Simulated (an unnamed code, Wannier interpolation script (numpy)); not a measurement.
## Au: Hall response under strain

How sensitive is the Hall response of Au to the lattice?

Calculated with the unnamed code; PBEsol, plane waves, spinors with spin–orbit coupling; Wannier interpolation.

The database entry behind the starting cell differs from later determinations by our own check (0.1 to 0.3 % short, probably kX units), so it need not match the best structure at ambient conditions.

## (1) The starting structure

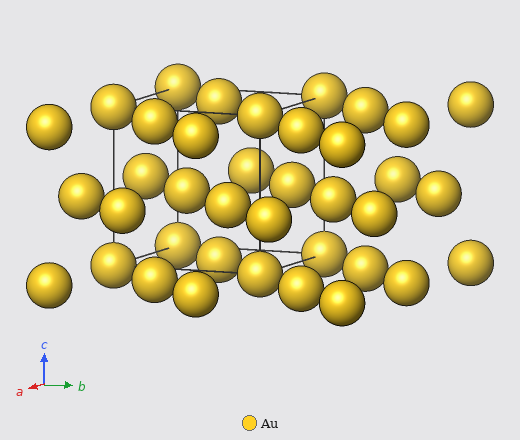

The cell as given, slightly off an axis (gold yellow). 2×2×1 cells are drawn. This picture shows the conventional cell, with its axes. Some periodic images of atoms are drawn too.

Coordinates:

```cif
data_structure
_symmetry_space_group_name_H-M 'P 1'
_symmetry_Int_Tables_number 1
_cell_length_a 2.8779
_cell_length_b 2.8779
_cell_length_c 2.8779
_cell_angle_alpha 60.000
_cell_angle_beta 60.000
_cell_angle_gamma 60.000
_cell_volume 16.85
loop_
_atom_site_label
_atom_site_type_symbol
_atom_site_fract_x
_atom_site_fract_y
_atom_site_fract_z
_atom_site_occupancy
Au1 Au 0.00000 0.00000 0.00000 1
```

The cell is taken from the Crystallography Open Database. 

## (2) The state with spin–orbit coupling, the unnamed code

A spin Hall current needs spin–orbit coupling here, so the states are spinors from the start. The run fixes the density and the energy scale for the windows of the Wannier step. A path through the zone is solved too, as a test for the model.

File input.yaml:

```yaml
crystal:
  lattice:
    - [0.0, 2.035, 2.035]
    - [2.035, 0.0, 2.035]
    - [2.035, 2.035, 0.0]
  atoms:
    - { symbol: Au, position: [0.0, 0.0, 0.0] }
kpoints:
  mp_grid: { grid: [9, 9, 9] }
  band_path:
    path:
      - [0.0, 0.0, 0.0]
      - [0.5, 0.0, 0.5]
      - [0.625, 0.25, 0.625]
      - [0.375, 0.375, 0.75]
      - [0.0, 0.0, 0.0]
      - [0.5, 0.5, 0.5]
    npoints: 15
scf:
  occupations: { method: fermi_dirac, width: 0.05 }
  n_extra_bands: 9
  max_iter: 120
hamiltonian:
  xc: pbesol
magnetization:
  noncollinear: true
  spin_orbit: true
output:
  write_bands: true
  eigenvalues: true
checkpoint:
  write: ck
```

Run with:

```console
$ dft run input.yaml --threads 2 --pin off --max-ram 5120MiB --backend cpu --events-out ev --progress --plain --runs-dir out
```

Numbers of over 12 decimals in the logs are rounded to 6 here.

The program printed:

```text
scf.n_extra_bands = 9 over 19 filled bands (N_el = 19.0): the run solves 28 bands
Engine: dft, aarch64-unknown-linux-gnu
Pseudopotentials: kind: paw_fr
Pseudopotential: Au, paw_fr, valence charge 19, recommended cutoff 420 eV (normal), Au.paw#standard-fr
Functional definition: PBEsol
  exchange = pbesol_x
  correlation = pbesol_c
[...]
k-point 0: bands = [... 15 lower, 16.6141, 17.8657, 17.8657, 17.8657, 17.8657, 35.1757, 35.1757, 38.3746, ... 5 higher]
  k-point 1: bands = [... 15 lower, 16.6918, 17.7359, 17.7359, 17.8982, 17.8982, 35.6043, 35.6043, 36.8480, ... 5 higher]
  k-point 2: bands = [... 15 lower, 16.9131, 17.6075, 17.6075, 18.1420, 18.1420, 32.8584, 32.8584, 36.3748, ... 5 higher]
  k-point 34: bands = [... 15 lower, 17.6931, 19.0910, 19.0910, 24.2953, 24.2953, 26.9065, 26.9065, 28.1124, ... 5 higher]
[key lines of the parts left out:]
SCF converged after 6 iterations
Magnetization: |M| = 0.0000 μB,  M = (+0.0000, +0.0000, +0.0000) μB
Free energy (F): -13043.886694 eV
Fermi energy:    20.653516 eV
```

Wall time 3.2 s (2 threads of Arm Neoverse V1, shared host); peak memory 0.31 GiB; 6 s of CPU time.

Numbers from this step:

* Fermi energy: 20.65 eV

The run, held to time reversal, converged; its Fermi energy lies at 20.65 eV on this program's zero.

## (3) The Wannier set

Hall sums need up to millions of k-points, far too many to solve directly. Wannier functions carry the Hamiltonian from a coarse mesh to any point. States in the frozen window are kept exactly on the mesh, and the wide outer window gives the s and p orbitals states to project on.

Trial orbitals: Au 6s, Au 6p and Au 5d (18 spinor functions). The windows are counted from the Fermi energy of the run before: outer to 37.9 eV above it, frozen to 3.0 eV.

input.yaml, the sections that differ from step 2:

```yaml
kpoints:
  mp_grid: { grid: [9, 9, 9] }
checkpoint:
  read: ck
output:
  wannier:
    kmesh: [6, 6, 6]
    projections:
      - { species: Au, l: s, shell: 6 }
      - { species: Au, l: p, shell: 6 }
      - { species: Au, l: d, shell: 5 }
    seedname: w
    disentanglement: { window: [10.58, 58.5], frozen_window: [10.58, 23.65] }
# crystal, scf, hamiltonian, magnetization: as in step 2
```

The program printed:

```text
Au: the file doesn't list 6p, so it is added from the neutral free atom; the dataset's partial waves leave at most 1.8e-2 of an orbital's norm unspanned inside its sphere
[...]
Crystal: 1 atoms, lattice volume = 16.855 Å³
Basis set: ecut = 420 eV, 331 PW (Γ)
Bands: 28, of which v1, the nominal top of the filled ones, is band 19 counted from 1 (18 counted from 0)
[...]
k-point 0: bands = [... 15 lower, 16.6141, 17.8658, 17.8658, 17.8658, 17.8658, 35.1757, 35.1757, 38.3746, ... 5 higher]
  k-point 1: bands = [... 15 lower, 16.6918, 17.7359, 17.7359, 17.8983, 17.8983, 35.6043, 35.6043, 36.8480, ... 5 higher]
  k-point 2: bands = [... 15 lower, 16.9131, 17.6076, 17.6076, 18.1420, 18.1420, 32.8584, 32.8584, 36.3748, ... 5 higher]
  k-point 34: bands = [... 15 lower, 17.6931, 19.0910, 19.0910, 24.2953, 24.2953, 26.9065, 26.9065, 28.1124, ... 5 higher]
[key lines of the parts left out:]
SCF converged after 2 iterations
Magnetization: |M| = 0.0000 μB,  M = (+0.0000, +0.0000, +0.0000) μB
Free energy (F): -13043.886694 eV
Fermi energy:    20.653525 eV
```

The job ended after 9.7 s (2 threads; peak memory 0.57 GiB; 17 s of CPU time).

The run wrote the overlaps, projections and energies for the next step.

## (4) Berry-phase sums

Now the model is summed over the zone. Several meshes show the convergence; the finer ones use the symmetry of the state to skip equivalent points.

A script picks the subspace from the projections, lowers the spread by a short descent, and takes spin and orbital operators from the orthonormalised projections. Pairs of states closer than 0.02 eV are damped in the spin and orbital sums (the key broadening serves the optics alone). Meshes are rounded to multiples of the Wannier mesh, and the results are averaged over the point group, which imposes its zeros and equalities. The tops of the windows are set anew from the energies on the Wannier mesh. 

File berry.in:

```
seed = w
model = projections
fermi_energy = 20.65352
temperature = 300
threads = 2
electrons = 11
meshes = 36 36 36  72 72 72  108 108 108
reduce_mesh = true
outer_window = 10.58 57.81
frozen_window = 10.58 23.65
subspace_iterations = 15
spread_steps = 150
start = atomic
broadening = 0.1
bands_file = bands.tsv
path = 0 0 0  0.5 0 0.5  0.625 0.25 0.625  0.375 0.375 0.75  0 0 0  0.5 0.5 0.5
check_window = 1.5
```

Run with:

```console
$ python berry.py berry.in
```

The program printed:

```text
Wannier interpolation of Berry-phase quantities

 bands 46, functions 18, k-points 216 (6 6 6), neighbours 8
 states in the outer window: 30 to 36; frozen: 10 to 12
 subspace: Omega_I = 14.0240 A^2 after 15 iterations; least singular value of the projections 9.57e-02; spread descent 15 steps; share on the trial orbitals 0.9901
 total spread 22.9363 A^2
   n      centre (A)                     spread (A^2)
   1    0.0000    0.0000    0.0000     1.6145
   2    0.0000    0.0000    0.0000     1.6145
   3    0.0000    0.0000    0.0000     2.0112
   4    0.0000    0.0000    0.0000     2.0112
   5    0.0000    0.0000    0.0000     2.0113
   6    0.0000    0.0000    0.0000     2.0113
[...]
sums are averaged over 96 operations of the point group (48 with time reversal)
 Fermi level of the model for 11 electrons at 300 K: 20.8507 eV (+197 meV from the typed one)

 bands on the path within 1.5 eV of the Fermi level: miss against the run's own, r.m.s. 23.9 meV, largest 65 meV (108 levels)
 model ready after 7 s

 anomalous Hall conductivity at the Fermi level (S/cm)
   mesh            T = 0: yz          zx          xy    |  T: yz          zx          xy       seconds   points summed
   36   36   36          0.0         0.0         0.0  |         0.0         0.0         0.0      13.4     46656
   72   72   72          0.0         0.0         0.0  |         0.0         0.0         0.0       4.6     15552
  108  108  108          0.0         0.0         0.0  |         0.0         0.0         0.0      12.2     42120
 mesh 36 36 36: spin Hall z:xy x:yz y:zx     378.3     378.3     378.3; orbital    -952.6    -952.6    -952.6; Nernst   0.000   0.000   0.000
 mesh 72 72 72: spin Hall z:xy x:yz y:zx     378.5     378.5     378.5; orbital    -954.0    -954.0    -954.0; Nernst   0.000   0.000   0.000
 mesh 108 108 108: spin Hall z:xy x:yz y:zx     378.6     378.6     378.6; orbital    -953.6    -953.6    -953.6; Nernst   0.000   0.000   0.000
 largest part removed by the averaging on the shifted mesh 36 36 36 (noise of model and mesh): ahc 0, shc 1, ohc 3

 at the Fermi level, T = 300 K: states below 10.999, density of states 0.303 /eV a cell
[...]
plasma energies xx yy zz (eV):    8.751    8.751    8.751
[...]
spin Hall conductivity ((hbar/e) S/cm); rows current, columns field
   x         0.0        0.0        0.0
             0.0        0.0      378.6
             0.0     -378.6        0.0
   y         0.0        0.0     -378.6
             0.0        0.0        0.0
           378.6        0.0        0.0
   z         0.0      378.6        0.0
          -378.6        0.0        0.0
             0.0        0.0        0.0
 orbital (atom-centred) Hall conductivity ((hbar/e) S/cm); rows current, columns field
   x         0.0        0.0        0.0
             0.0        0.0     -953.6
             0.0      953.6        0.0
   y         0.0        0.0      953.6
             0.0        0.0        0.0
          -953.6        0.0        0.0
   z         0.0     -953.6        0.0
           953.6        0.0        0.0
             0.0        0.0        0.0
[...]
done after 37 s
```

The job ended after 38 s (2 threads; peak memory 0.33 GiB).

Counting electrons on the dense mesh moves the Fermi energy by +197 meV from the typed one; the mesh and smearing of the self-consistent run and the miss of the model all enter. All sums of the script use the moved value.

The model follows the run's bands within 1.5 eV of the Fermi energy to 24 meV r.m.s. and 65 meV at worst, inside the 50 and 400 meV that were set as limits.

On the meshes from coarse to fine the spin Hall component z:xy at 300 K reads 378, 378 and 379 (hbar/e) S/cm. The last step changes it by under 1 %, so at the Fermi energy the sum has settled for this model.

T = 300 K, mesh [108, 108, 108]. The spin Hall conductivity, z:xy = x:yz = y:zx by shift of the Fermi energy, zero at the neutral filling:

```csv
shift of the Fermi energy (eV),"spin Hall conductivity, z:xy = x:yz = y:zx ((hbar/e) S/cm)"
-1.50,1344
-1.25,960
-1.00,744
-0.75,609
-0.50,510
-0.25,435
0.00,379
0.25,335
0.50,300
0.75,274
1.00,252
1.25,236
1.50,226
```

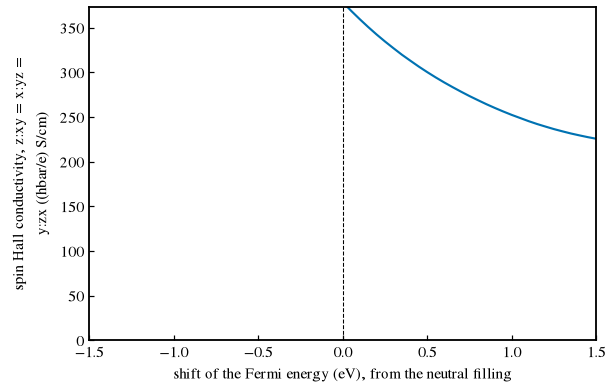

Spin Hall conductivity, z:xy = x:yz = y:zx, plotted against shift of the Fermi energy.

## (5) SCF on spinors, the unnamed code

The cell is changed (axial strain +0.080, counted from the unstrained cell), and the chain is run anew.

The cell differs from the one that the last finished run ended in (a 2.878 → 2.944 Å, b 2.878 → 2.944 Å, c 2.878 → 2.769 Å, α 60.0 → 61.9°, β 60.0 → 61.9°, γ 60.0 → 56.1°).

input.yaml, the sections that differ from step 3:

```yaml
crystal:
  lattice:
    - [0.0, 1.95817966, 2.1978]
    - [1.95817966, 0.0, 2.1978]
    - [1.95817966, 1.95817966, 0.0]
  atoms:
    - { symbol: Au, position: [0.0, 0.0, 0.0] }
kpoints:
  mp_grid: { grid: [9, 9, 9] }
  band_path:
    path:
      - [0.0, 0.0, 0.0]
      - [0.0, 0.5, 0.5]
      - [0.25, 0.75, 0.5]
      - [0.0, 0.5, 0.0]
      - [0.0, 0.0, 0.0]
      - [0.5, 0.5, 0.0]
    npoints: 15
output:
  write_bands: true
  eigenvalues: true
checkpoint:
  write: ck
# scf, hamiltonian, magnetization: as in step 3
```

Run with:

```console
$ dft run input.yaml --threads 2 --pin off --max-ram 5120MiB --backend cpu --events-out ev --progress --plain --runs-dir out
```

The program printed:

```text
[...]
Crystal: 1 atoms, lattice volume = 16.855 Å³
Basis set: ecut = 420 eV, 323 PW (Γ)
Bands: 28, of which v1, the nominal top of the filled ones, is band 19 counted from 1 (18 counted from 0)
Symmetry: 16 space group operations + 16 with time reversal
[...]
k-points: 75 of 729
Projection manifold: j_resolved (fully-relativistic pseudo-atomic orbitals)
[...]
k-point 0: bands = [... 15 lower, 16.7979, 17.3719, 17.3719, 18.3724, 18.3724, 35.3720, 35.3720, 37.8413, ... 5 higher]
  k-point 1: bands = [... 15 lower, 16.8400, 17.3820, 17.3820, 18.2668, 18.2668, 35.7626, 35.7626, 36.8874, ... 5 higher]
  k-point 2: bands = [... 15 lower, 17.0374, 17.5207, 17.5207, 18.2297, 18.2297, 32.9458, 32.9458, 36.2817, ... 5 higher]
  k-point 74: bands = [... 15 lower, 18.4916, 19.3532, 19.3532, 21.7609, 21.7609, 24.8288, 24.8288, 30.5243, ... 5 higher]
[key lines of the parts left out:]
SCF converged after 6 iterations
Magnetization: |M| = 0.0000 μB,  M = (+0.0000, +0.0000, +0.0000) μB
Free energy (F): -13043.847620 eV
Fermi energy:    20.920959 eV
```

The job ended after 4.8 s (2 threads; peak memory 0.35 GiB).

Read from the output:

```yaml
fermi_energy: 20.92 eV
```

The run, held to time reversal, converged; its Fermi energy lies at 20.92 eV on this program's zero.

## (6) The Wannier set

The Wannier step is made anew for this run.

Trial orbitals: Au 6s, Au 6p and Au 5d (18 spinor functions). The windows are counted from the Fermi energy of the run before: outer to 37.9 eV above it, frozen to 3.0 eV.

input.yaml, the sections that differ from step 5:

```yaml
kpoints:
  mp_grid: { grid: [9, 9, 9] }
checkpoint:
  read: ck
output:
  wannier:
    kmesh: [6, 6, 6]
    projections:
      - { species: Au, l: s, shell: 6 }
      - { species: Au, l: p, shell: 6 }
      - { species: Au, l: d, shell: 5 }
    seedname: w
    disentanglement: { window: [10.59, 58.77], frozen_window: [10.59, 23.92] }
# crystal, scf, hamiltonian, magnetization: as in step 5
```

The program printed:

```text
[...]
Crystal: 1 atoms, lattice volume = 16.855 Å³
Basis set: ecut = 420 eV, 323 PW (Γ)
Bands: 28, of which v1, the nominal top of the filled ones, is band 19 counted from 1 (18 counted from 0)
Symmetry: 16 space group operations + 16 with time reversal
[...]
k-points: 75 of 729
Projection manifold: j_resolved (fully-relativistic pseudo-atomic orbitals)
[...]
k-point 0: bands = [... 15 lower, 16.7979, 17.3718, 17.3718, 18.3723, 18.3723, 35.3720, 35.3720, 37.8413, ... 5 higher]
  k-point 1: bands = [... 15 lower, 16.8399, 17.3819, 17.3819, 18.2667, 18.2667, 35.7626, 35.7626, 36.8874, ... 5 higher]
  k-point 2: bands = [... 15 lower, 17.0374, 17.5206, 17.5206, 18.2296, 18.2296, 32.9458, 32.9458, 36.2817, ... 5 higher]
  k-point 74: bands = [... 15 lower, 18.4915, 19.3531, 19.3531, 21.7609, 21.7609, 24.8288, 24.8288, 30.5242, ... 5 higher]
[key lines of the parts left out:]
SCF converged after 2 iterations
Magnetization: |M| = 0.0000 μB,  M = (+0.0000, +0.0000, +0.0000) μB
Free energy (F): -13043.847620 eV
Fermi energy:    20.920909 eV
```

Wall time 15 s (2 threads); peak memory 0.6 GiB.

The run wrote the overlaps, projections and energies for the next step.

## (7) Berry-phase sums

The script again builds its own model from the overlaps and sums it.

File berry.in:

```
seed = w
model = projections
fermi_energy = 20.92096
temperature = 300
threads = 2
electrons = 11
meshes = 30 30 30  60 60 60  90 90 90
reduce_mesh = true
outer_window = 10.59 54.59
frozen_window = 10.59 23.92
subspace_iterations = 15
spread_steps = 150
start = atomic
broadening = 0.1
bands_file = bands.tsv
path = 0 0 0  0 0.5 0.5  0.25 0.75 0.5  -0 0.5 0  0 0 0  0.5 0.5 0
check_window = 1.5
```

Run with:

```console
$ python berry.py berry.in
```

The program printed:

```text
Wannier interpolation of Berry-phase quantities

 bands 44, functions 18, k-points 216 (6 6 6), neighbours 10
 states in the outer window: 28 to 34; frozen: 10 to 12
 subspace: Omega_I = 14.7899 A^2 after 15 iterations; least singular value of the projections 9.02e-02; spread descent 16 steps; share on the trial orbitals 0.9902
 total spread 23.9279 A^2
   n      centre (A)                     spread (A^2)
   1    0.0000    0.0000    0.0000     1.6419
   2    0.0000    0.0000    0.0000     1.6419
   3    0.0000    0.0000    0.0000     2.1205
   4    0.0000    0.0000    0.0000     2.1205
   5    0.0000    0.0000    0.0000     2.2002
   6    0.0000    0.0000    0.0000     2.2002
[...]
sums are averaged over 32 operations of the point group (16 with time reversal)
 Fermi level of the model for 11 electrons at 300 K: 20.8319 eV (-89 meV from the typed one)

 bands on the path within 1.5 eV of the Fermi level: miss against the run's own, r.m.s. 21.5 meV, largest 78 meV (172 levels)
 model ready after 8 s

 anomalous Hall conductivity at the Fermi level (S/cm)
   mesh            T = 0: yz          zx          xy    |  T: yz          zx          xy       seconds   points summed
   30   30   30          0.0         0.0         0.0  |         0.0         0.0         0.0       7.7     27000
   60   60   60          0.0         0.0         0.0  |         0.0         0.0         0.0       6.3     22032
   90   90   90          0.0         0.0         0.0  |         0.0         0.0         0.0      17.4     62208
 mesh 30 30 30: spin Hall z:xy x:yz y:zx     394.1     365.3     367.2; orbital   -1011.6    -785.7    -814.0; Nernst   0.000   0.000   0.000
 mesh 60 60 60: spin Hall z:xy x:yz y:zx     393.7     364.8     366.6; orbital   -1009.6    -785.0    -811.2; Nernst   0.000   0.000   0.000
 mesh 90 90 90: spin Hall z:xy x:yz y:zx     393.7     365.3     367.2; orbital   -1010.5    -784.9    -812.9; Nernst   0.000   0.000   0.000
 largest part removed by the averaging on the shifted mesh 30 30 30 (noise of model and mesh): ahc 0, shc 1, ohc 7

 at the Fermi level, T = 300 K: states below 11.000, density of states 0.297 /eV a cell
[...]
plasma energies xx yy zz (eV):    8.738    8.738    8.560
[...]
spin Hall conductivity ((hbar/e) S/cm); rows current, columns field
   x         0.0        0.0        0.0
             0.0        0.0      365.3
             0.0     -367.2        0.0
   y         0.0        0.0     -365.3
             0.0        0.0        0.0
           367.2        0.0        0.0
   z         0.0      393.7        0.0
          -393.7        0.0        0.0
             0.0        0.0        0.0
 orbital (atom-centred) Hall conductivity ((hbar/e) S/cm); rows current, columns field
   x         0.0        0.0        0.0
             0.0        0.0     -784.9
             0.0      812.9        0.0
   y         0.0        0.0      784.9
             0.0        0.0        0.0
          -812.9        0.0        0.0
   z         0.0    -1010.5        0.0
          1010.5        0.0        0.0
             0.0        0.0        0.0
[...]
done after 40 s
```

It took 40 s on 2 threads; peak memory 0.36 GiB; 75 s of CPU time.

Counting electrons on the dense mesh moves the Fermi energy by -89 meV from the typed one; the mesh and smearing of the self-consistent run and the miss of the model all enter. All sums of the script use the moved value.

The model follows the run's bands within 1.5 eV of the Fermi energy to 21 meV r.m.s. and 78 meV at worst, inside the 50 and 400 meV that were set as limits.

On the meshes from coarse to fine the spin Hall component z:xy at 300 K reads 394, 394 and 394 (hbar/e) S/cm. The last step changes it by under 1 %, so at the Fermi energy the sum has settled for this model.

(Part 1 of 2 ends here.)

[Logs and program files are shortened in this print: banners, set-up blocks, solver, clock and traceback lines can be left out without a mark of their own.]

[Logs are printed without paths, hosts, clocks, repeated set-up lines and the standing remarks that a program may print on its own settings, such as how far it seeks lower states.]

[Hosts, paths, dates, database ids (printed as entryN), source tags and the programs' standing remarks are cut or masked in the printed files.]

[Where a cell is said to come from a database of computed structures, the database is the Materials Project.]

[Lattice constants of own cells that a recipe calls measured were typed without a cited source.]
